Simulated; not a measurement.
**Single-point calculation of BN**

- system: BN (P6₃/mmc, 12 atoms in the cell)
- method: DFT r2SCAN, scalar-relativistic, plane waves, PAW, no spin polarisation

The structure derives from a Materials Project entry. It belongs to a series of runs on one base structure; here: band edges sought over the zone.

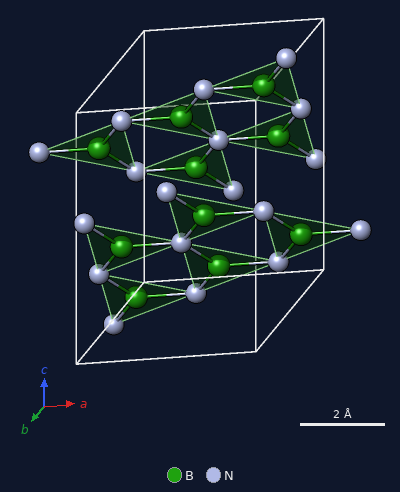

*The input geometry (polyhedral view of the cell of the calculation, seen at an oblique angle; polyhedra are completed across the faces of the cell). An atom can appear more than once, as a periodic image.*

Input
```yaml
crystal:
  lattice:
    - [3.7513897236, -2.1658658667, 0.0]
    - [0.0, 4.3317317335, 0.0]
    - [0.0, 0.0, 6.8742604819]
  atoms:
    - { symbol: B, position: [0.0, 0.3333333333, 0.25] }
    - { symbol: B, position: [0.6666666667, 0.6666666667, 0.25] }
    - { symbol: B, position: [0.3333333333, 1.0, 0.25] }
    - { symbol: B, position: [0.3333333333, 0.3333333333, 0.75] }
    - { symbol: B, position: [0.0, 0.6666666667, 0.75] }
    - { symbol: B, position: [0.6666666667, 1.0, 0.75] }
    - { symbol: "N", position: [0.0, 0.3333333333, 0.75] }
    - { symbol: "N", position: [0.6666666667, 0.6666666667, 0.75] }
    - { symbol: "N", position: [0.3333333333, 1.0, 0.75] }
    - { symbol: "N", position: [0.3333333333, 0.3333333333, 0.25] }
    - { symbol: "N", position: [0.0, 0.6666666667, 0.25] }
    - { symbol: "N", position: [0.6666666667, 1.0, 0.25] }
basis:
  ecutwfc: 500
kpoints:
  mp_grid: { grid: [6, 6, 4] }
  band_path: { path: [VBM, CBM], npoints: 2 }
hamiltonian:
  xc: r2scan
scf:
  occupations: { method: gaussian, width: 0.02 }
output:
  forces: true
  stress: true
  eigenvalues: true
checkpoint:
  read: start.run
  write: ck
  compress: false
  write_wavefunctions: false
  write_every: 100000
```

Launched with:
```bash
dft run input.yaml --threads 2 --pin off --max-ram 5120MiB --backend cpu --events-out ev --progress --plain --runs-dir out
```

What the program printed
```
Engine: dft, x86_64-unknown-linux-gnu
Pseudopotentials: kind: paw
Pseudopotential: B, paw, valence charge 3, recommended cutoff 500 eV (meta_gga), B.paw
Pseudopotential: N, paw, valence charge 5, recommended cutoff 500 eV (meta_gga), N.paw
Functional definition: r2SCAN
  parameter k0 = 0.174
  parameter k1 = 0.065
  parameter a1 = 4.9479
  exchange = r2scan_x(k0 = k0, k1 = k1, a1 = a1)
  correlation = r2scan_c
Crystal: 12 atoms, lattice volume = 111.707 Å³
Basis set: ecut = 500 eV, 2827 PW (Γ), exchange–correlation on 128×128×216 points (64 copies of the dense FFT grid, shifted against one another)
Bands: 36, of which v1, the nominal top of the filled ones, is band 24 counted from 1 (23 counted from 0)
Symmetry: 72 space group operations
Space group: P63/mmc (ITA 194), of the structure as read, at distance tolerance 4.8e-5 Å
k-points: 21 of 144
Non-local potential: B, projectors of the file, l = 0: 2, l = 1: 2, l = 2: 1
Non-local potential: N, projectors of the file, l = 0: 2, l = 1: 2, l = 2: 1
PAW form: soft (Blöchl's): semilocal exchange-correlation on the pseudo side does not see the compensation charge
PAW frozen core: B, regenerated for the run's functional (the file was generated under x = pbe(κ = 0.804, μ = 0.2195149727645171), c = pbe(β = 0.06672455060314922))
PAW frozen core: N, regenerated for the run's functional (the file was generated under x = pbe(κ = 0.804, μ = 0.2195149727645171), c = pbe(β = 0.06672455060314922))
PAW one-centre angular grid: B, 302 points (default); XC on 160 Gauss nodes
PAW one-centre angular grid: N, 302 points (default); XC on 160 Gauss nodes
Initial density: read from a saved state, or passed on in memory by an earlier SCF of this step, an earlier step, the calling program or the single point that the run made first
Initial wavefunctions: pseudopotential atomic-orbital guess
Functional: x = r2scan, c = r2scan; τ floored in thin density (d = 2e-4 eV/Å³)
iter 1 solved again at ethr=4.38e-8 eV; its pass at ethr=3.10e-3 eV (dr2=2.10e-5 eV) is discarded
SCF iter   1: F=—  HF=-3264.747630 eV  |F-HF|=—  |Δ(HF+E_count)|=         —  Δρ=6.35e-7  dr2=3.23e-10  dr2_τ=1.72e-10  ethr=4.38e-8  ⟨swp⟩=4.5  Hψ=6507  notcnv=0
eigensolver tolerance schedule: the retry pair's looser diagonalisation over-reported the residual by 65159.30 of it (diagonalisation noise at 11.73 of the residual, at the tolerance the schedule requests for it); recorded, not acted on — ethr = c·dr2/N_el stays at c = 1.0e-1
preconditioner: auto → Resta (q_TF=auto, 2.370 Å⁻¹)  ε∞=3.1  [insulator: Δε(μ)=4.888 eV  Ē_g=16.787 eV  σ=0.020 eV  W_gap=1.00  n_scr=22 (ndim 8)  ℏωp=24.3 eV  f_vac=0.031  D(μ)=0.00/eV (n_scr^D=0)  ε∞_Penn≈3.1]
SCF iter   2: F=-3264.747630 eV  HF=-3264.747630 eV  |F-HF|=6.37e-11  |Δ(HF+E_count)|=   8.58e-8  Δρ=4.62e-7  dr2=1.07e-10  dr2_τ=1.98e-11  ethr=1.00e-12  ⟨swp⟩=17.0  Hψ=3687  notcnv=0
the search or the solves at the SCF's close seem to have found levels that the self-consistency loop had missed (the run counts 1). By its estimate they hold under 1e-12 electrons; where the run keeps them, the occupations were computed again with them
SCF 1 converged in 2 iterations: F = -3264.747630 eV  dr2 = 1.07e-10
  greatest PAW one-centre occupation: 0.805 electrons in one spin orbital (limit 2), on the N atom at site 11 (counted from 0), in its partial waves of l = 0
NSCF: frozen V_eff on 28 k-points
NSCF: frozen V_eff on 28 k-points
NSCF: frozen V_eff on 28 k-points
NSCF: frozen V_eff on 28 k-points
NSCF: frozen V_eff on 15 k-points
NSCF: frozen V_eff on 8 k-points
NSCF: frozen V_eff on 14 k-points
NSCF: frozen V_eff on 14 k-points
NSCF: frozen V_eff on 8 k-points
NSCF: frozen V_eff on 9 k-points
NSCF: frozen V_eff on 3 k-points
NSCF: frozen V_eff on 9 k-points
NSCF: frozen V_eff on 5 k-points
NSCF: frozen V_eff on 3 k-points
SCF converged after 2 iterations
Free energy (F): -3264.747630 eV
Harris-Foulkes:  -3264.747630 eV  (|F-HF|=6.37e-11)
Internal energy: -3264.747630 eV  (E = F + TS)
E sigma→0 (E₀):  -3264.747630 eV
Fermi energy:    6.582148 eV
--- Per-component energies (eV) ---
  E_band       = -160.046557
  E_kinetic    = 1101.913956
  E_local      = -2185.364428  (includes V_loc(G=0)·N_el)
  E_nonlocal   = 342.421055
  E_hartree    = 718.005863
  E_xc         = -546.009989
  E_vxc        = -757.287675  (∫ρ·V_xc dr)
  E_paw        = -1259.041660  (= ΣΔE_a)
  E_vpaw       = -141.159883  (= ΣTr[D̂ρ^β])
  E_aug_tail   = 0.000120  (compensation charges beyond the density's cutoff)
  E_vtau       = 43.418564  (kinetic-family band-sum trace: ∫τ·v_τ [+ j·A + Jᵃ·Aᵃ] dr)
  E_ewald      = -1436.384507
  E_core_change = -0.288040  (= ΣΔE_core)
  E_smearing   = -0.000000  (= −TS)
  E_closure    = 0.000000  (closes the sum)
  Σ components = -3264.747630   (vs F -3264.747630, Δ=0.00e0)
--- Forces (eV/Å), atoms counted from 1 ---
  atom   1  B      0.00000000    -0.00000000    -0.00000000
  atom   2  B     -0.00000000    -0.00000000    -0.00000000
  atom   3  B     -0.00000000     0.00000000    -0.00000000
  atom   4  B     -0.00000000     0.00000000    -0.00000000
  atom   5  B     -0.00000000     0.00000000    -0.00000000
  atom   6  B     -0.00000000    -0.00000000     0.00000000
  atom   7  N     -0.00000000     0.00000000    -0.00000000
  atom   8  N     -0.00000000     0.00000000     0.00000000
  atom   9  N     -0.00000000     0.00000000    -0.00000000
  atom  10  N      0.00000000    -0.00000000    -0.00000000
  atom  11  N      0.00000000    -0.00000000    -0.00000000
  atom  12  N      0.00000000    -0.00000000    -0.00000000
  max |Σ_I F_I| component: 2.70e-17 eV/Å
--- Stress (GPa, compression-positive) ---
       -0.012614       0.000000       0.000000
        0.000000      -0.012614       0.000000
        0.000000       0.000000       0.034819
  P = ⅓ Tr σ = 0.0032 GPa (0.032 kbar)
--- Band table (eV; the first three rows and the last of 21) ---
  k-point 0: bands = ["-14.6441", "-14.4228", "-10.7596", "-10.7596", "-10.7596", "-10.7596", "-4.0785", "-4.0785", "-3.9547", "-3.9547", "-3.3354", "-3.3354", "-3.3354", "-3.3354", "-2.1224", "-0.2836", "2.7917", "2.7917", "2.8188", "2.8188", "4.0881", "4.0881", "4.0881", "4.0881", "9.5331", "9.6141", "9.6141", "9.6141", "9.6141", "14.7404", "15.5005", "15.5005", "16.5551", "16.5551", "16.6546", "16.6546"]
  k-point 1: bands = ["-14.6130", "-14.4565", "-10.7596", "-10.7596", "-10.7596", "-10.7596", "-4.0607", "-4.0607", "-3.9731", "-3.9731", "-3.3375", "-3.3375", "-3.3375", "-3.3375", "-1.8956", "-0.6102", "2.7957", "2.7957", "2.8148", "2.8148", "4.1130", "4.1130", "4.1130", "4.1130", "9.5314", "9.5314", "9.5314", "9.5314", "10.1950", "13.7082", "15.8068", "15.8068", "16.5694", "16.5694", "16.6397", "16.6397"]
  k-point 2: bands = ["-14.5360", "-14.5360", "-10.7595", "-10.7595", "-10.7595", "-10.7595", "-4.0172", "-4.0172", "-4.0172", "-4.0172", "-3.3395", "-3.3395", "-3.3395", "-3.3395", "-1.3002", "-1.3002", "2.8052", "2.8052", "2.8052", "2.8052", "4.1383", "4.1383", "4.1383", "4.1383", "9.4500", "9.4500", "9.4500", "9.4500", "11.8274", "11.8274", "16.6043", "16.6043", "16.6043", "16.6043", "16.6797", "16.6797"]
  k-point 20: bands = ["-12.5156", "-12.5156", "-12.5156", "-12.5156", "-12.5156", "-12.5156", "-3.0190", "-3.0190", "-3.0190", "-3.0190", "-3.0190", "-3.0190", "0.4610", "0.4610", "0.4610", "0.4610", "0.4610", "0.4610", "1.4781", "1.4781", "1.4781", "1.4781", "1.4781", "1.4781", "11.8202", "11.8202", "11.8202", "11.8202", "11.8202", "11.8202", "14.7170", "14.7170", "14.7170", "14.7170", "14.7170", "14.7170"]
```

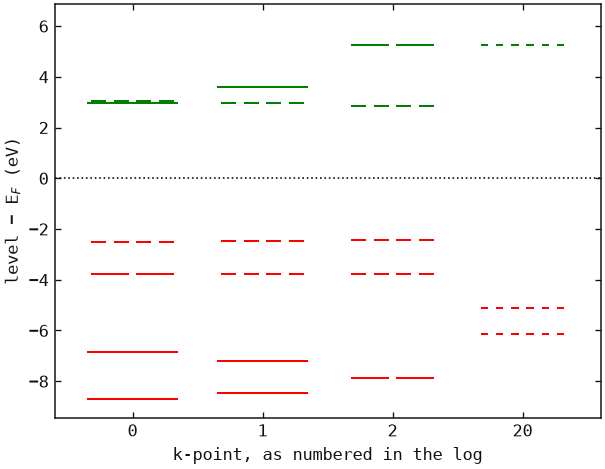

*Kohn–Sham levels near the Fermi level (dotted) at the few k-points that the log prints; levels within 0.02 eV of each other stand side by side.*

Among these points the highest filled and lowest empty levels are 5.31 eV apart; the gap on the full mesh, 4.89 eV, has an edge at a point that isn't printed.

Results in brief

| quantity | value |
| --- | --- |
| outcome | converged |
| space group (tolerance 0.01 Å) | P6₃/mmc (194) |
| electrons treated | 48 |
| free energy | −3264.7476 eV |
| Fermi energy | 6.582 eV |
| gap on the k-point mesh | 4.89 eV |
| gap on the band path | 4.85 eV |
| pressure | 0.00 GPa |
| largest force (length of the vector) | under 0.001 eV/Å |
| hardware | 2 threads of Intel Xeon @ 2.50GHz (Skylake/Cascade Lake), 189 GiB of memory available, shared host |
| wall time | 32 s (CPU time 61 s) |
| peak memory | 0.66 GiB |
